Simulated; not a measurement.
**BaS2: relaxation and properties**

The task, for BaS2: relax cell and atoms, compute bands, density of states and charges, locate the band edges and the effective masses and compare with the cell as listed.

Program: an electronic-structure code. Level of theory: DFT PBE, scalar-relativistic, plane waves, PAW. These are calculated values, not measurements.

**1. The structure to begin with**

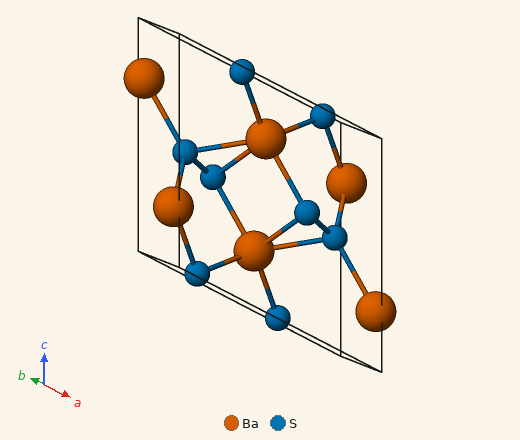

The starting structure, seen slightly off an axis (barium orange, sulfur blue). The cell drawn here is the conventional one.

As a file:

```xyz
6
Lattice="4.6495 -2.3680 0.0000 4.6495 2.3680 0.0000 -4.2732 0.0000 7.9129" Properties=species:S:1:pos:R:3 pbc="T T T"
Ba    3.5812   -1.6832    1.9782
Ba    1.4446    1.6832    5.9347
S     6.0521   -0.6891    0.1630
S     1.1103   -0.6891    3.7935
S    -1.0263    0.6891    7.7499
S     3.9155    0.6891    4.1195
```

Source of the structure: the Crystallography Open Database.

**2. Probe: one point at the start**

Contents of input.yaml:

```yaml
crystal:
  lattice:
    - [4.6495, -2.368, 0.0]
    - [4.6495, 2.368, 0.0]
    - [-4.27315, 0.0, 7.91292]
  atoms:
    - { symbol: Ba, position: [0.8554, 0.1446, 0.25] }
    - { symbol: Ba, position: [0.1446, 0.8554, 0.75] }
    - { symbol: S, position: [0.8058, 0.5148, 0.0206] }
    - { symbol: S, position: [0.4852, 0.1942, 0.4794] }
    - { symbol: S, position: [0.1942, 0.4852, 0.9794] }
    - { symbol: S, position: [0.5148, 0.8058, 0.5206] }
basis:
  ecutwfc: 420
kpoints:
  mp_grid: { grid: [4, 4, 2] }
hamiltonian:
  xc: pbe
scf:
  occupations: { method: gaussian, width: 0.1 }
output:
  forces: true
  stress: true
  eigenvalues: true
```

Launch:

```
> dft run input.yaml --threads 1 --pin off --max-ram 2560MiB --backend cpu --events-out ev --progress --plain --runs-dir out
```

The log of the run (excerpt; [...] marks lines left out):

```text
[...]
SCF converged after 6 iterations
Free energy (F): -15516.031884 eV
[...]
E sigma→0 (E₀):  -15516.031884 eV
Fermi energy:    6.708825 eV
[...]
--- Forces (eV/Å), atoms counted from 1 ---
  atom   1  Ba    -0.00000000    -0.04891013     0.00000000
  atom   2  Ba     0.00000000     0.04891013     0.00000000
  atom   3  S     -0.02892554     0.02621259     0.06405956
  atom   4  S      0.02892554     0.02621259    -0.06405956
  atom   5  S      0.02892554    -0.02621259    -0.06405956
  atom   6  S     -0.02892554    -0.02621259     0.06405956
[...]
--- Stress (GPa, compression-positive) ---
        1.084350      -0.000000      -0.064609
       -0.000000       1.451675      -0.000000
       -0.064609      -0.000000       1.422398
  P = ⅓ Tr σ = 1.3195 GPa (13.195 kbar)
--- Band table (eV; the first three rows and the last of 14) ---
  k-point 0: bands = ["-20.5474", "-20.5254", "-8.3835", "-7.9941", "-5.8405", "-5.7999", "-5.7890", "-5.7607", "-5.7390", "-5.2358", "-3.7236", "-3.6027", "1.1320", "1.1937", "2.2179", "3.0635", "3.4543", "3.6149", "4.9187", "5.1676", "5.5949", "5.8263", "8.8251", "9.4811", "9.6454", [...]
[...]
```

Run time: 4.5 s. Hardware: 1 thread of Arm Neoverse V1, shared host; peak memory 0.4 GiB.

The probe gives pressure 1.3 GPa, largest force 0.08 eV/Å, gap on this mesh 1.57 eV. The gap decides the next run's mesh: 8×8×4 points and a smearing of 0.02 eV.

**3. Relaxing cell and atoms**

Changes to input.yaml since step 2:

```diff
@@ -15,3 +15,3 @@
 kpoints:
-  mp_grid: { grid: [4, 4, 2] }
+  mp_grid: { grid: [8, 8, 4] }
 hamiltonian:
@@ -19,3 +19,3 @@
 scf:
-  occupations: { method: gaussian, width: 0.1 }
+  occupations: { method: gaussian, width: 0.02 }
 output:
@@ -24 +24,6 @@
   eigenvalues: true
+relax:
+  adjacent_minimum: "off"
+  f_tol: 0.005
+  max_steps: 80
+  cell: { stress_tol: 0.05 }
```

Launch:

```
> dft run input.yaml --threads 1 --pin off --max-ram 2560MiB --backend cpu --events-out ev --progress --plain --runs-dir out
```

The log of the run:

```text
Warning: RAYON_NUM_THREADS=1 ignored (pool sized by the plan → 1); use --threads N
Engine: dft, aarch64-unknown-linux-gnu
Pseudopotentials: kind: paw
Pseudopotential: Ba, paw, valence charge 10, recommended cutoff 420 eV (normal), Ba.paw
Pseudopotential: S, paw, valence charge 6, recommended cutoff 420 eV (normal), S.paw
Functional definition: PBE
  parameter kappa = 0.804
  parameter beta = 0.06672455060314922
  exchange = pbe_x(kappa = kappa, mu = beta*pi^2/3)
  correlation = pbe_c(beta = beta)
Crystal: 6 atoms, lattice volume = 174.243 Å³
Basis set: ecut = 420 eV, 3407 PW (Γ), exchange–correlation on 72×72×128 points (8 copies of the dense FFT grid, shifted against one another)
Bands: 28, of which v1, the nominal top of the filled ones, is band 22 counted from 1 (21 counted from 0)
Symmetry: 4 space group operations
Space group: C2/c (ITA 15), of the structure as read, at distance tolerance 5.6e-5 Å
k-points: 78 of 256
Non-local potential: Ba, projectors of the file, l = 0: 3, l = 1: 2, l = 2: 2, l = 3: 2
Non-local potential: S, projectors of the file, l = 0: 2, l = 1: 2, l = 2: 2
PAW form: soft (Blöchl's): semilocal exchange-correlation on the pseudo side does not see the compensation charge
PAW one-centre angular grid: Ba, 194 points (default); XC on 64 Gauss nodes
PAW one-centre angular grid: S, 110 points (default); XC on 64 Gauss nodes
Initial density: superposition of atomic densities (neutral atoms: chi_scale 0, normalization atom), corrected by the library's trained network
Initial wavefunctions: pseudopotential atomic-orbital guess
Functional: x = pbe(κ = 0.804, μ = 0.2195149727645171), c = pbe(β = 0.06672455060314922)
SCF iter   1: F=—  HF=-15516.041566 eV  |F-HF|=—  |Δ(HF+E_count)|=         —  Δρ=1.52e-3  dr2=2.69e-3  ethr=1.77e-3  ⟨swp⟩=9.1  Hψ=13186  notcnv=0  defer=2
preconditioner: auto → Resta (q_TF=auto, 2.169 Å⁻¹)  ε∞=3.7  [insulator: Δε(μ)=1.568 eV  Ē_g=10.827 eV  σ=0.020 eV  W_gap=1.00  n_scr=30 (ndim 8)  ℏωp=17.8 eV  f_vac=0.007  D(μ)=0.00/eV (n_scr^D=0)  ε∞_Penn≈3.7]
SCF iter   2: F=—  HF=-15516.042688 eV  |F-HF|=—  |Δ(HF+E_count)|=   1.12e-3  Δρ=8.71e-4  dr2=9.33e-4  ethr=6.12e-6  ⟨swp⟩=2.1  Hψ=4883  notcnv=0  defer=117
SCF iter   3: F=—  HF=-15516.043547 eV  |F-HF|=—  |Δ(HF+E_count)|=   8.59e-4  Δρ=1.92e-4  dr2=8.46e-5  ethr=2.12e-6  ⟨swp⟩=2.0  Hψ=3970  notcnv=0  defer=117
SCF iter   4: F=—  HF=-15516.043610 eV  |F-HF|=—  |Δ(HF+E_count)|=   6.28e-5  Δρ=7.04e-5  dr2=1.16e-5  ethr=1.92e-7  ⟨swp⟩=2.0  Hψ=2853  notcnv=0  defer=117
SCF iter   5: F=—  HF=-15516.043613 eV  |F-HF|=—  |Δ(HF+E_count)|=   3.92e-6  Δρ=1.33e-5  dr2=3.76e-7  ethr=2.63e-8  ⟨swp⟩=2.0  Hψ=3000  notcnv=0  defer=117
SCF iter   6: F=-15516.043614 eV  HF=-15516.043614 eV  |F-HF|=2.46e-8  |Δ(HF+E_count)|=   3.71e-7  Δρ=2.55e-6  dr2=1.62e-8  ethr=2.27e-10  ⟨swp⟩=9.5  Hψ=10626  notcnv=0
SCF 1 converged in 6 iterations: F = -15516.043614 eV  dr2 = 1.62e-8
relax step   1: F+E_penalty+E_count = -15516.04361386 eV  Δ(F+E_penalty+E_count) = +0.000e0 eV  max|allowed force component| = 7.343e-2 eV/Å  Δτ_max = 0.0000 Å  P = +1.300 GPa  Ω = 174.243 Å³  (6 SCF iters, dr2 threshold 1.00e-7 eV, accepted)
Crystal: 6 atoms, lattice volume = 182.002 Å³
Basis set: ecut = 420 eV, 3553 PW (Γ), exchange–correlation on 72×72×128 points (8 copies of the dense FFT grid, shifted against one another)
Initial density: handed on by an earlier stage of this run
Initial wavefunctions: those handed on with the density
iter 1 solved again at ethr=3.91e-5 eV; its pass at ethr=3.10e-3 eV (dr2=1.72e-2 eV) is discarded
SCF iter   1: F=—  HF=-15516.068881 eV  |F-HF|=—  |Δ(HF+E_count)|=         —  Δρ=2.06e-3  dr2=1.73e-2  ethr=3.91e-5  ⟨swp⟩=2.9  Hψ=13814  notcnv=0
preconditioner: auto → Resta (q_TF=auto, 2.153 Å⁻¹)  ε∞=3.6  [insulator: Δε(μ)=1.601 eV  Ē_g=10.787 eV  σ=0.020 eV  W_gap=1.00  n_scr=30 (ndim 8)  ℏωp=17.4 eV  f_vac=0.015  D(μ)=0.00/eV (n_scr^D=0)  ε∞_Penn≈3.6]
SCF iter   2: F=—  HF=-15516.064628 eV  |F-HF|=—  |Δ(HF+E_count)|=   4.25e-3  Δρ=1.00e-3  dr2=3.73e-3  ethr=3.91e-5  ⟨swp⟩=3.2  Hψ=3719  notcnv=0
SCF iter   3: F=—  HF=-15516.064004 eV  |F-HF|=—  |Δ(HF+E_count)|=   6.25e-4  Δρ=3.19e-4  dr2=3.13e-4  ethr=8.47e-6  ⟨swp⟩=2.7  Hψ=3841  notcnv=0
SCF iter   4: F=—  HF=-15516.064183 eV  |F-HF|=—  |Δ(HF+E_count)|=   1.80e-4  Δρ=5.86e-5  dr2=9.78e-6  ethr=7.12e-7  ⟨swp⟩=2.3  Hψ=3956  notcnv=0
SCF iter   5: F=—  HF=-15516.064201 eV  |F-HF|=—  |Δ(HF+E_count)|=   1.75e-5  Δρ=1.36e-5  dr2=6.13e-7  ethr=2.22e-8  ⟨swp⟩=2.2  Hψ=3689  notcnv=0
SCF iter   6: F=-15516.064202 eV  HF=-15516.064202 eV  |F-HF|=4.63e-8  |Δ(HF+E_count)|=   1.30e-6  Δρ=3.40e-6  dr2=2.40e-8  ethr=1.36e-9  ⟨swp⟩=7.5  Hψ=10444  notcnv=0
SCF 2 converged in 6 iterations: F = -15516.064202 eV  dr2 = 2.40e-8
relax step   2: F+E_penalty+E_count = -15516.06420185 eV  Δ(F+E_penalty+E_count) = -2.059e-2 eV  max|allowed force component| = 7.311e-2 eV/Å  Δτ_max = 0.0171 Å  P = -0.340 GPa  Ω = 182.002 Å³  energy of the carried Pulay correction = -1.204e-4 eV  (6 SCF iters, dr2 threshold 6.00e-7 eV, accepted)
Crystal: 6 atoms, lattice volume = 179.965 Å³
Basis set: ecut = 420 eV, 3505 PW (Γ), exchange–correlation on 72×72×128 points (8 copies of the dense FFT grid, shifted against one another)
iter 1 solved again at ethr=3.18e-6 eV; its pass at ethr=3.10e-3 eV (dr2=1.40e-3 eV) is discarded
SCF iter   1: F=—  HF=-15516.068744 eV  |F-HF|=—  |Δ(HF+E_count)|=         —  Δρ=7.52e-4  dr2=1.47e-3  ethr=3.18e-6  ⟨swp⟩=2.2  Hψ=12982  notcnv=0
preconditioner: auto → Resta (q_TF=auto, 2.157 Å⁻¹)  ε∞=3.6  [insulator: Δε(μ)=1.570 eV  Ē_g=10.780 eV  σ=0.020 eV  W_gap=1.00  n_scr=30 (ndim 8)  ℏωp=17.5 eV  f_vac=0.007  D(μ)=0.00/eV (n_scr^D=0)  ε∞_Penn≈3.6]
SCF iter   2: F=—  HF=-15516.068395 eV  |F-HF|=—  |Δ(HF+E_count)|=   3.49e-4  Δρ=3.71e-4  dr2=3.22e-4  ethr=3.18e-6  ⟨swp⟩=2.0  Hψ=2801  notcnv=0
SCF iter   3: F=—  HF=-15516.068402 eV  |F-HF|=—  |Δ(HF+E_count)|=   6.83e-6  Δρ=9.53e-5  dr2=2.62e-5  ethr=7.32e-7  ⟨swp⟩=2.1  Hψ=2967  notcnv=0
SCF iter   4: F=—  HF=-15516.068409 eV  |F-HF|=—  |Δ(HF+E_count)|=   7.60e-6  Δρ=2.02e-5  dr2=1.13e-6  ethr=5.95e-8  ⟨swp⟩=2.7  Hψ=3944  notcnv=0
SCF iter   5: F=-15516.068411 eV  HF=-15516.068411 eV  |F-HF|=8.06e-8  |Δ(HF+E_count)|=   1.48e-6  Δρ=3.94e-6  dr2=4.92e-8  ethr=1.36e-9  ⟨swp⟩=6.5  Hψ=10151  notcnv=0
SCF 3 converged in 5 iterations: F = -15516.068411 eV  dr2 = 4.92e-8
relax step   3: F+E_penalty+E_count = -15516.06841068 eV  Δ(F+E_penalty+E_count) = -4.209e-3 eV  max|allowed force component| = 2.447e-2 eV/Å  Δτ_max = 0.0078 Å  P = -0.007 GPa  Ω = 179.965 Å³  energy of the carried Pulay correction = -8.928e-5 eV  (5 SCF iters, dr2 threshold 6.00e-7 eV, accepted)
Crystal: 6 atoms, lattice volume = 179.728 Å³
iter 1 solved again at ethr=2.15e-7 eV; its pass at ethr=3.10e-3 eV (dr2=9.44e-5 eV) is discarded
SCF iter   1: F=—  HF=-15516.068606 eV  |F-HF|=—  |Δ(HF+E_count)|=         —  Δρ=2.79e-4  dr2=1.08e-4  ethr=2.15e-7  ⟨swp⟩=3.0  Hψ=13199  notcnv=0
preconditioner: auto → Resta (q_TF=auto, 2.158 Å⁻¹)  ε∞=3.6  [insulator: Δε(μ)=1.553 eV  Ē_g=10.779 eV  σ=0.020 eV  W_gap=1.00  n_scr=30 (ndim 8)  ℏωp=17.5 eV  f_vac=0.008  D(μ)=0.00/eV (n_scr^D=0)  ε∞_Penn≈3.6]
SCF iter   2: F=—  HF=-15516.068588 eV  |F-HF|=—  |Δ(HF+E_count)|=   1.77e-5  Δρ=1.44e-4  dr2=2.74e-5  ethr=2.15e-7  ⟨swp⟩=2.3  Hψ=3139  notcnv=0
SCF iter   3: F=—  HF=-15516.068651 eV  |F-HF|=—  |Δ(HF+E_count)|=   6.31e-5  Δρ=2.18e-5  dr2=1.04e-6  ethr=6.22e-8  ⟨swp⟩=2.0  Hψ=3375  notcnv=0
SCF iter   4: F=—  HF=-15516.068652 eV  |F-HF|=—  |Δ(HF+E_count)|=   5.71e-7  Δρ=5.70e-6  dr2=8.23e-8  ethr=2.36e-9  ⟨swp⟩=2.5  Hψ=3440  notcnv=0
SCF iter   5: F=-15516.068652 eV  HF=-15516.068652 eV  |F-HF|=6.45e-9  |Δ(HF+E_count)|=   1.07e-7  Δρ=1.16e-6  dr2=4.22e-9  ethr=8.51e-11  ⟨swp⟩=5.7  Hψ=8795  notcnv=0
SCF 4 converged in 5 iterations: F = -15516.068652 eV  dr2 = 4.22e-9
relax step   4: F+E_penalty+E_count = -15516.06865174 eV  Δ(F+E_penalty+E_count) = -2.411e-4 eV  max|allowed force component| = 6.518e-3 eV/Å  Δτ_max = 0.0033 Å  P = +0.013 GPa  Ω = 179.728 Å³  energy of the carried Pulay correction = -8.564e-5 eV  (5 SCF iters, dr2 threshold 3.74e-8 eV, accepted)
Crystal: 6 atoms, lattice volume = 179.765 Å³
iter 1 solved again at ethr=2.51e-7 eV; its pass at ethr=3.10e-3 eV (dr2=1.11e-4 eV) is discarded
SCF iter   1: F=—  HF=-15516.068675 eV  |F-HF|=—  |Δ(HF+E_count)|=         —  Δρ=3.28e-4  dr2=1.26e-4  ethr=2.51e-7  ⟨swp⟩=2.9  Hψ=13114  notcnv=0
preconditioner: auto → Resta (q_TF=auto, 2.158 Å⁻¹)  ε∞=3.6  [insulator: Δε(μ)=1.551 eV  Ē_g=10.779 eV  σ=0.020 eV  W_gap=1.00  n_scr=30 (ndim 8)  ℏωp=17.5 eV  f_vac=0.008  D(μ)=0.00/eV (n_scr^D=0)  ε∞_Penn≈3.6]
SCF iter   2: F=—  HF=-15516.068659 eV  |F-HF|=—  |Δ(HF+E_count)|=   1.59e-5  Δρ=1.74e-4  dr2=3.64e-5  ethr=2.51e-7  ⟨swp⟩=1.0  Hψ=2184  notcnv=0
SCF iter   3: F=—  HF=-15516.068670 eV  |F-HF|=—  |Δ(HF+E_count)|=   1.15e-5  Δρ=1.92e-5  dr2=7.39e-7  ethr=8.26e-8  ⟨swp⟩=2.0  Hψ=3207  notcnv=0
SCF iter   4: F=—  HF=-15516.068722 eV  |F-HF|=—  |Δ(HF+E_count)|=   5.14e-5  Δρ=5.90e-6  dr2=7.17e-8  ethr=1.68e-9  ⟨swp⟩=2.0  Hψ=3779  notcnv=0
SCF iter   5: F=—  HF=-15516.068722 eV  |F-HF|=—  |Δ(HF+E_count)|=   9.16e-8  Δρ=1.06e-6  dr2=3.29e-9  ethr=1.63e-10  ⟨swp⟩=2.3  Hψ=3667  notcnv=0
SCF iter   6: F=-15516.068722 eV  HF=-15516.068722 eV  |F-HF|=2.07e-10  |Δ(HF+E_count)|=   3.89e-9  Δρ=3.31e-7  dr2=3.20e-10  ethr=6.03e-12  ⟨swp⟩=4.6  Hψ=7746  notcnv=0
SCF 5 converged in 6 iterations: F = -15516.068722 eV  dr2 = 3.20e-10
relax step   5: F+E_penalty+E_count = -15516.06872195 eV  Δ(F+E_penalty+E_count) = -7.021e-5 eV  max|allowed force component| = 3.245e-3 eV/Å  Δτ_max = 0.0039 Å  P = +0.004 GPa  Ω = 179.765 Å³  energy of the carried Pulay correction = -8.622e-5 eV  (6 SCF iters, dr2 threshold 2.66e-9 eV, accepted)
Initial wavefunctions: pseudopotential atomic-orbital guess (no wavefunctions were taken with the density)
iter 1 solved again at ethr=2.11e-7 eV; its pass at ethr=3.10e-3 eV (dr2=9.28e-5 eV) is discarded
SCF iter   1: F=—  HF=-15516.068752 eV  |F-HF|=—  |Δ(HF+E_count)|=         —  Δρ=7.27e-6  dr2=8.53e-9  ethr=2.11e-7  ⟨swp⟩=3.1  Hψ=19494  notcnv=0
eigensolver tolerance schedule: the retry pair's looser diagonalisation over-reported the residual by 10878.35 of it (diagonalisation noise at 2.85 of the residual, at the tolerance the schedule requests for it); recorded, not acted on — ethr = c·dr2/N_el stays at c = 1.0e-1
preconditioner: auto → Resta (q_TF=auto, 2.158 Å⁻¹)  ε∞=3.6  [insulator: Δε(μ)=1.550 eV  Ē_g=10.779 eV  σ=0.020 eV  W_gap=1.00  n_scr=30 (ndim 8)  ℏωp=17.5 eV  f_vac=0.008  D(μ)=0.00/eV (n_scr^D=0)  ε∞_Penn≈3.6]
SCF iter   2: F=—  HF=-15516.068813 eV  |F-HF|=—  |Δ(HF+E_count)|=   6.05e-5  Δρ=3.83e-6  dr2=2.38e-9  ethr=1.94e-11  ⟨swp⟩=3.0  Hψ=5255  notcnv=0
SCF iter   3: F=—  HF=-15516.068813 eV  |F-HF|=—  |Δ(HF+E_count)|=   2.04e-7  Δρ=4.65e-7  dr2=1.01e-10  ethr=5.42e-12  ⟨swp⟩=2.0  Hψ=3900  notcnv=0
SCF iter   4: F=-15516.068813 eV  HF=-15516.068813 eV  |F-HF|=1.82e-11  |Δ(HF+E_count)|=   1.64e-9  Δρ=1.25e-7  dr2=2.07e-11  ethr=1.00e-12  ⟨swp⟩=4.9  Hψ=8504  notcnv=0
SCF 6 converged in 4 iterations: F = -15516.068813 eV  dr2 = 2.07e-11
relax step   6: F+E_penalty+E_count = -15516.06881288 eV  Δ(F+E_penalty+E_count) = -9.093e-5 eV  max|allowed force component| = 3.195e-3 eV/Å  Δτ_max = 0.0000 Å  P = +0.005 GPa  Ω = 179.765 Å³  stress off target by 1.22e-2 GPa  SCF on the basis re-selected at this cell (its energy is not comparable with the rows above)  (4 SCF iters)
basis re-selected at this cell: Δ(F+E_penalty+E_count) = -9.093e-5 eV, ΔP = +0.000 GPa vs the last step (what re-selecting the basis moved, of the pressure what is left beyond the Pulay correction that the steps carried, after the strain that the cell walked since its last selection, with what the two solves' SCF thresholds leave and, on support functions, any second-order correction that the steps lacked; it is no measure of the basis error at this ecutwfc). This SCF's stress stands 1.22e-2 GPa from its target on what of the cell is left free (relax.cell.stress_tol is 5.00e-2 GPa) and its largest allowed force component is 3.19e-3 eV/Å (relax.f_tol is 5.00e-3 eV/Å): within both
SCF converged after 4 iterations
Free energy (F): -15516.068813 eV
Harris-Foulkes:  -15516.068813 eV  (|F-HF|=1.82e-11)
Internal energy: -15516.068813 eV  (E = F + TS)
E sigma→0 (E₀):  -15516.068813 eV
Fermi energy:    6.422172 eV
--- Per-component energies (eV) ---
  E_band       = -136.959070
  E_kinetic    = 765.432166
  E_local      = -1159.698340  (includes V_loc(G=0)·N_el)
  E_nonlocal   = 227.634919
  E_hartree    = 372.206114
  E_xc         = -726.630350
  E_vxc        = -623.482886  (∫ρ·V_xc dr)
  E_paw        = -12852.647398  (= ΣΔE_a)
  E_vpaw       = -91.257052  (= ΣTr[D̂ρ^β])
  E_aug_tail   = 0.000003  (compensation charges beyond the density's cutoff)
  E_ewald      = -2142.365926
  E_smearing   = -0.000000  (= −TS)
  E_closure    = 0.000000  (closes the sum)
  Σ components = -15516.068813   (vs F -15516.068813, Δ=0.00e0)
--- Forces (eV/Å), atoms counted from 1 ---
  atom   1  Ba     0.00000000     0.00044751     0.00000000
  atom   2  Ba     0.00000000    -0.00044751     0.00000000
  atom   3  S     -0.00319497     0.00022446     0.00044496
  atom   4  S      0.00319497     0.00022446    -0.00044496
  atom   5  S      0.00319497    -0.00022446    -0.00044496
  atom   6  S     -0.00319497    -0.00022446     0.00044496
  max |Σ_I F_I| component: 0.00e0 eV/Å
--- Stress (GPa, compression-positive) ---
        0.007506       0.000000       0.006061
        0.000000       0.002610       0.000000
        0.006061       0.000000       0.004426
  P = ⅓ Tr σ = 0.0048 GPa (0.048 kbar)
--- Band table (eV; the first three rows and the last of 78) ---
  k-point 0: bands = ["-20.9543", "-20.9362", "-8.5618", "-8.1884", "-6.2185", "-6.1848", "-6.1790", "-6.1493", "-6.1320", "-5.6463", "-3.9989", "-3.8995", "0.9225", "0.9574", "2.0180", "2.8387", "3.1693", "3.3317", "4.6780", "4.9060", "5.3306", "5.5127", "8.5334", "9.0763", "9.2928", "9.7631", "9.8862", "9.9240"]
  k-point 1: bands = ["-20.9516", "-20.9389", "-8.5146", "-8.2527", "-6.2109", "-6.1932", "-6.1768", "-6.1438", "-6.0583", "-5.7111", "-3.9846", "-3.9143", "0.9219", "0.9401", "2.1980", "2.8605", "3.0975", "3.1155", "4.7776", "4.9974", "5.2667", "5.3966", "8.4713", "8.9907", "9.2501", "9.6743", "10.0749", "10.2091"]
  k-point 2: bands = ["-20.9452", "-20.9452", "-8.3919", "-8.3919", "-6.1990", "-6.1990", "-6.1644", "-6.1644", "-5.8760", "-5.8760", "-3.9497", "-3.9497", "0.9235", "0.9235", "2.6302", "2.6302", "2.9640", "2.9640", "5.0273", "5.0273", "5.1960", "5.1960", "8.5591", "8.5591", "9.6281", "9.6281", "10.4367", "10.4367"]
  k-point 77: bands = ["-20.9403", "-20.9403", "-8.2176", "-8.2176", "-6.5094", "-6.5094", "-6.2455", "-6.2455", "-5.8441", "-5.8441", "-4.3260", "-4.3260", "2.7208", "2.7208", "2.8753", "2.8753", "2.9887", "2.9887", "4.8013", "4.8013", "5.2156", "5.2156", "7.3140", "7.3140", "9.7307", "9.7307", "10.0204", "10.0204"]
--- Relaxed structure (5 steps of the walk, 5 accepted, 1 SCFs on fresh bases) ---
  F+E_penalty+E_count = -15516.06881288 eV   max|allowed force component| = 3.195e-3 eV/Å   (the final SCF, on the basis selected at the relaxed cell)
  cell:  # Å, volume = 179.7654 Å³
    - [4.656643442429584, -2.4039707295168165, 0.0039026162340595936]
    - [4.656643442429584, 2.4039707295168165, 0.0039026162340595936]
    - [-4.273073413478259, -1.501834738685868e-32, 8.0256504118686]
  atoms:
    - { symbol: Ba, position: [0.8600426362158482, 0.13995736378415174, 0.25000000000000006] }
    - { symbol: Ba, position: [0.13995736378415183, 0.8600426362158482, 0.7500000000000001] }
    - { symbol: S, position: [0.8043618487237565, 0.5170934004163554, 0.020718196632854808] }
    - { symbol: S, position: [0.4829065995836445, 0.19563815127624345, 0.47928180336714526] }
    - { symbol: S, position: [0.1956381512762435, 0.48290659958364457, 0.9792818033671455] }
    - { symbol: S, position: [0.5170934004163555, 0.8043618487237565, 0.5207181966328548] }
```

It took 2.2 min on 1 thread of Arm Neoverse V1, shared host; peak memory 0.6 GiB.

Relaxation path:

```csv
step,energy from step 1 (eV/cell),largest force component (eV/Å),pressure (GPa),volume (Å³)
1,0.0000,0.0734,1.30,174.24
2,-0.0206,0.0731,-0.34,182.00
3,-0.0248,0.0245,-0.01,179.96
4,-0.0250,0.0065,0.01,179.73
5,-0.0251,0.0032,0.00,179.77
6,-0.0252,0.0032,0.00,179.77
```

Step 1 is the start. Step 6 repeats the geometry before it on a plane-wave basis chosen anew for that cell, so its energy need not be comparable with the rows above.

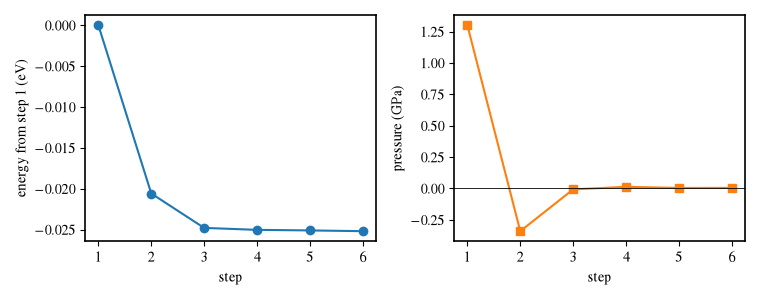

Energy and pressure along the relaxation.

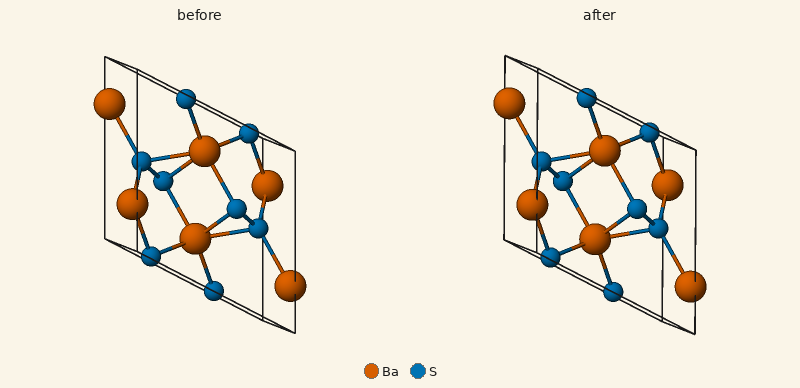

The structure before (left) and after (right) the relaxation, drawn at the same scale.

Lengths and angles in the start's conventional setting:

|  | before | after | change |
| --- | --- | --- | --- |
| a (Å) | 9.299 | 9.313 | +0.2 % |
| b (Å) | 4.736 | 4.808 | +1.5 % |
| c (Å) | 8.993 | 9.092 | +1.1 % |
| β (°) | 118.37 | 117.98 | -0.3 % |
| volume (Å³/atom) | 29.04 | 29.96 | +3.2 % |
| shortest distance (Å) | 2.118 | 2.131 | +0.6 % |
| space group (0.01 Å) | C2/c | C2/c | same |

Forces and stress were held to the start's 4 operations: a distortion of lower symmetry was not tested.

(Part 1 of 3 ends here.)
